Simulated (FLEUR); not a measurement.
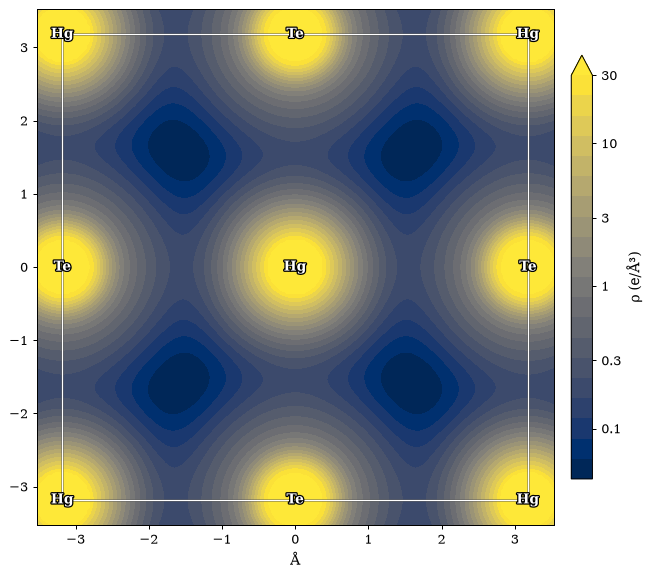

Figure 1: HgTe. Total electron density on the (100) plane of the conventional cell.

Space group Fm-3m.

All numbers below come from Kohn-Sham DFT of a periodic cell, PBE, all-electron in FLEUR.

The calculation treats all electrons.

Question: Describe what can be read from this map.

Answer:
- The plane passes through Hg and Te nuclei.
- Hg–Te (3.18 Å): the density is about 0.2 e/Å³ at the midpoint.
- Between the atoms the lowest density in this plane is 0.04 e/Å³.

Run time: the PBE single point behind this (2 atoms in its input) took 73 s (wall time) on one thread of Arm Neoverse V1. The host was shared with other jobs, which can slow a run.
